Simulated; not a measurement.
# Bilayer TaSeS: surface electronic structure

Wanted: the bands by layer, the work function or ionisation potential, and valence spectra of bilayer TaSeS. Spin–orbit coupling is left out of the bands unless a step names it.

Method: DFT, LDA, plane-wave PAW, default files, scalar-relativistic.

## 1. Set-up

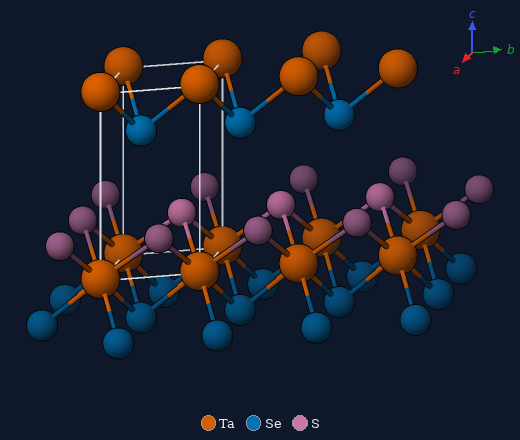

Start, viewed slightly off an axis; tantalum orange, selenium blue, sulfur pink. 1×3×1 cells are drawn. Some periodic images of atoms are drawn too.

## 2. The crystal that the slab is cut from

The crystal itself, as given and without relaxation, is the reference for what the surface changes.

Input file input.yaml:

```yaml
crystal:
  lattice:
    - [3.4333277683, 0.0, 0.0]
    - [-1.7166638842, 2.9733490669, 0.0]
    - [0.0, 0.0, 6.39995]
  atoms:
    - { symbol: Ta, position: [0.0, 0.0, 0.010597] }
    - { symbol: Se, position: [0.6666666667, 0.3333333333, 0.743908] }
    - { symbol: S, position: [0.3333333333, 0.6666666667, 0.245495] }
kpoints:
  mp_grid: { grid: [12, 12, 6] }
scf:
  occupations: { method: fermi_dirac, width: 0.05 }
  n_extra_bands: 12
hamiltonian:
  xc: lda
  pseudopotentials: { kind: paw }
output:
  forces: true
  stress: true
  efg: { contact_densities: true }
  dos:
    projected: true
    de: 0.05
    e_range: [-30, 12]
    nscf_kmesh: { grid: [18, 18, 10] }
```

On the command line:

```
> dft run input.yaml --threads 4 --pin off --max-ram 12288MiB --backend cpu --events-out ev --progress --plain --runs-dir out
```

Numbers of over 12 decimals in the logs are rounded to 6 here.

Log:

```text
scf.n_extra_bands = 12 over 18 filled bands (N_el = 35.0): the run solves 30 bands
Ta: output.efg is read without spin–orbit coupling, which moves field gradients at and beside such atoms by some per cent and up to a factor of two; PAW files take it under magnetization.noncollinear and magnetization.spin_orbit
Engine: dft, x86_64-unknown-linux-gnu
Pseudopotentials: kind: paw
Pseudopotential: Ta, paw, valence charge 13, recommended cutoff 420 eV (normal), Ta.paw
Pseudopotential: Se, paw, valence charge 16, recommended cutoff 420 eV (normal), Se.paw
Pseudopotential: S, paw, valence charge 6, recommended cutoff 420 eV (normal), S.paw
Functional definition: SPW92
  exchange = slater_x
  correlation = pw_c
Crystal: 3 atoms, lattice volume = 65.334 Å³
Basis set: ecut = 420 eV, 1305 PW (Γ)
Bands: 30, of which v1, the nominal top of the filled ones, is band 18 counted from 1 (17 counted from 0)
Symmetry: 6 space group operations
Space group: P3m1 (ITA 156), of the structure as read, at distance tolerance 4.0e-5 Å
k-points: 100 of 864 (time reversal used)
Non-local potential: Ta, projectors of the file, l = 0: 3, l = 1: 2, l = 2: 2, l = 3: 1
Non-local potential: Se, projectors of the file, l = 0: 2, l = 1: 2, l = 2: 3, l = 3: 1
Non-local potential: S, projectors of the file, l = 0: 2, l = 1: 2, l = 2: 2
PAW form: soft (Blöchl's): semilocal exchange-correlation on the pseudo side does not see the compensation charge
PAW frozen core: Ta, regenerated for the run's functional, and the local potential with it (the file was generated under x = pbe(κ = 0.804, μ = 0.219515), c = pbe(β = 0.066725))
PAW frozen core: Se, regenerated for the run's functional, and the local potential with it (the file was generated under x = pbe(κ = 0.804, μ = 0.219515), c = pbe(β = 0.066725))
PAW frozen core: S, regenerated for the run's functional, and the local potential with it (the file was generated under x = pbe(κ = 0.804, μ = 0.219515), c = pbe(β = 0.066725))
PAW one-centre angular grid: Ta, 590 points (default); XC on 64 Gauss nodes
PAW one-centre angular grid: Se, 590 points (default); XC on 64 Gauss nodes
PAW one-centre angular grid: S, 110 points (default); XC on 64 Gauss nodes
Initial density: superposition of atomic densities (neutral atoms: chi_scale 0, normalization atom), corrected by the library's trained network
Initial wavefunctions: pseudopotential atomic-orbital guess
Functional: x = slater, c = lda
SCF iter   1: F=—  HF=-15938.179094 eV  |F-HF|=—  |Δ(HF+E_count)|=         —  Δρ=5.92e-3  dr2=3.44e-2  ethr=1.77e-3  ⟨swp⟩=5.6  Hψ=14565  notcnv=0  defer=124
preconditioner: auto → LDOS  [metal: Δε(μ)=0.008 eV  Ē_g=12.586 eV  σ=0.050 eV  W_gap=0.04  n_scr=22 (ndim 8)  ℏωp=18.9 eV  f_vac=0.045  D(μ)=1.71/eV (n_scr^D=10)  β→1.0]
SCF iter   2: F=—  HF=-15938.173202 eV  |F-HF|=—  |Δ(HF+E_count)|=   5.89e-3  Δρ=1.70e-3  dr2=1.19e-3  ethr=9.84e-5  ⟨swp⟩=1.9  Hψ=4153  notcnv=0  defer=530
SCF iter   3: F=—  HF=-15938.173007 eV  |F-HF|=—  |Δ(HF+E_count)|=   1.95e-4  Δρ=8.03e-4  dr2=7.83e-4  ethr=3.41e-6  ⟨swp⟩=2.0  Hψ=4072  notcnv=0  defer=530
SCF iter   4: F=—  HF=-15938.172751 eV  |F-HF|=—  |Δ(HF+E_count)|=   2.57e-4  Δρ=1.29e-4  dr2=1.30e-5  ethr=2.24e-6  ⟨swp⟩=2.0  Hψ=4068  notcnv=0  defer=530
SCF iter   5: F=—  HF=-15938.172750 eV  |F-HF|=—  |Δ(HF+E_count)|=   8.87e-7  Δρ=4.41e-5  dr2=1.18e-6  ethr=3.72e-8  ⟨swp⟩=2.0  Hψ=4073  notcnv=0  defer=530
SCF iter   6: F=-15938.172749 eV  HF=-15938.172749 eV  |F-HF|=1.53e-8  |Δ(HF+E_count)|=   4.23e-7  Δρ=9.37e-6  dr2=5.15e-8  ethr=2.86e-10  ⟨swp⟩=7.9  Hψ=16862  notcnv=0
SCF 1 converged in 6 iterations: F = -15938.172749 eV  dr2 = 5.15e-8
  greatest PAW one-centre occupation: 1.000 electrons in one spin orbital (limit 2), on the Ta atom at site 0 (counted from 0), in its partial waves of l = 0
NSCF: frozen V_eff on 330 k-points
SCF converged after 6 iterations
Free energy (F): -15938.172749 eV
Harris-Foulkes:  -15938.172749 eV  (|F-HF|=1.53e-8)
Internal energy: -15938.159191 eV  (E = F + TS)
E sigma→0 (E₀):  -15938.165970 eV
Entropy (-TS):   -0.013558 eV (-4.519 meV/atom)
Fermi energy:    9.999744 eV
--- Per-component energies (eV) ---
  E_band       = -575.845948
  E_kinetic    = 590.725263
  E_local      = -4028.528542  (includes V_loc(G=0)·N_el)
  E_nonlocal   = -539.991988
  E_hartree    = 1850.884144
  E_xc         = -416.321228
  E_vxc        = -389.840917  (∫ρ·V_xc dr)
  E_paw        = -10544.413234  (= ΣΔE_a)
  E_vpaw       = 90.029342  (= ΣTr[D̂ρ^β])
  E_aug_tail   = -0.000446  (compensation charges beyond the density's cutoff)
  E_ewald      = -2853.142623
  E_core_change = 2.629463  (= ΣΔE_core)
  E_smearing   = -0.013558  (= −TS)
  E_closure    = -0.000000  (closes the sum)
  Σ components = -15938.172749   (vs F -15938.172749, Δ=0.00e0)
--- Forces (eV/Å), atoms counted from 1 ---
  atom   1  Ta     0.00000000     0.00000000    -0.03775472
  atom   2  Se    -0.00000000     0.00000000     0.64709047
  atom   3  S      0.00000000     0.00000000    -0.60945311
  max |Σ_I F_I| component: 1.17e-4 eV/Å
--- Stress (GPa, compression-positive) ---
       -6.845565       0.000000       0.000000
        0.000000      -6.845565       0.000000
        0.000000       0.000000      -7.021744
  P = ⅓ Tr σ = -6.9043 GPa (-69.043 kbar)
--- PAW observables at the nuclei: V_zz in 10²¹ V/m², potentials from the cell's mean, atoms counted from 1 ---
  atom   1  Ta V_zz =   -17.297163   η = 0.0000   by run symmetry: allowed
            electrostatic potential = -14487.542460 V   contact ρ = 8123663.566049 e/Å³
  atom   2  Se V_zz =    -2.549636   η = 0.0000   by run symmetry: allowed
            electrostatic potential = -4712.991368 V   contact ρ = 261631.741922 e/Å³
  atom   3  S  V_zz =    -0.577350   η = 0.0000   by run symmetry: allowed
            electrostatic potential = -1637.084207 V   contact ρ = 19606.260122 e/Å³
--- Band table (eV; the first three rows and the last of 100) ---
  k-point 0: bands = [... 14 lower, 8.5181, 9.7979, 9.7979, 9.9818, 10.1661, 10.1661, 13.7774, 13.7774, ... 8 higher]
  k-point 1: bands = [... 14 lower, 7.9635, 9.7726, 9.7726, 10.1621, 10.1621, 10.3104, 13.8404, 13.8404, ... 8 higher]
  k-point 2: bands = [... 14 lower, 7.0687, 9.7229, 9.7229, 10.1543, 10.1543, 10.6602, 13.9691, 13.9691, ... 8 higher]
  k-point 99: bands = [... 14 lower, 6.4325, 6.6689, 6.7079, 11.1798, 11.2092, 11.3486, 14.4988, 14.7682, ... 8 higher]
```

Run time: 11 s. Hardware: 4 threads of Intel Xeon Platinum 8375C at 2.90GHz (Ice Lake), shared host; peak memory 0.69 GiB.

This run has no spin polarisation although its electron count is odd.

This step gave:

```yaml
free_energy: -15938.1727 eV
energy_at_zero_smearing: -15938.1660 eV
smearing_term_ts: 0.01356 eV
fermi_energy: 10.000 eV
symmetry_operations: 6
pressure: -6.904 GPa
zero_of_energy: Fermi level
share_of_occupied_states_in_no_projected_shell: 0.0102 of the occupied states in the window
dos_at_the_fermi_level: 1.829 states/eV/cell
```

The spectra weight each projected shell by its atomic cross section (Dirac–Hartree–Slater) and angular factor, for unpolarised light with the analyser at 60° from the beam. Broadening, on top of any smearing of the DOS itself: a Gaussian of 0.35 eV and a Lorentzian of 0.05 eV plus 0.05 times the binding energy (full widths), Fermi edge at 77 K. The files freeze Ta 4f, so the spectra stop above those lines. Curves are cut 10 eV under the photon energy, above any shell that the free atom's threshold puts out of reach, or at the lower edge of the window: 11.2 eV at 21.2 eV, 16.1 eV at 40.8 eV, 16.1 eV at 1486.7 eV, 16.1 eV at 2150 eV and 16.1 eV at 9251.7 eV. Dipole terms alone, which is rough above 3 keV; no background, satellites or final-state effects.

Share of each shell in the spectrum's area (%), by photon energy:

| shell | 21.2 eV | 40.8 eV | 1486.7 eV | 2150 eV | 9251.7 eV |
| --- | --- | --- | --- | --- | --- |
| Ta 6s | 0.0 | 0.1 | 1.1 | 1.4 | 4.2 |
| Ta 5d | 55.5 | 75.4 | 37.0 | 38.7 | 29.4 |
| Se 4s | 0.0 | 2.0 | 15.9 | 17.9 | 34.6 |
| Se 4p | 28.7 | 8.9 | 23.3 | 22.1 | 15.5 |
| S 3s | 0.0 | 5.5 | 13.9 | 13.6 | 14.2 |
| S 3p | 15.6 | 7.9 | 8.6 | 6.0 | 1.6 |

Cross sections used, in Mb an electron:

| shell | 21.2 eV | 40.8 eV | 1486.7 eV | 2150 eV | 9251.7 eV |
| --- | --- | --- | --- | --- | --- |
| Ta 6s | 0.025 | 0.013 | 2.3e-4 | 1.2e-4 | 8.5e-6 |
| Ta 5d | 5.2 | 1.4 | 0.0012 | 5.7e-4 | 1.0e-5 |
| Se 4s | - | 0.075 | 0.0011 | 5.4e-4 | 2.4e-5 |
| Se 4p | 2.0 | 0.14 | 6.9e-4 | 2.9e-4 | 4.9e-6 |
| S 3s | - | 0.21 | 9.8e-4 | 4.3e-4 | 1.0e-5 |
| S 3p | 1.1 | 0.14 | 2.5e-4 | 8.0e-5 | 5.0e-7 |

At the Fermi level the DOS is 1.83 states/eV a cell, and on the broadened curves Ta 5d holds 69 % of the total there.

[end of part 1 of 5]

[Logs are printed without paths, hosts, clocks, repeated set-up lines and the standing remarks that a program may print on its own settings, such as how far it seeks lower states.]

[Hosts, paths, dates, database ids (printed as entryN), source tags and the programs' standing remarks are cut or masked in the printed files.]

[Maps of the electrostatic potential energy from the program leave out the sawtooth potential of an applied field or a dipole correction, so their vacuum need not be flat; work functions include it.]
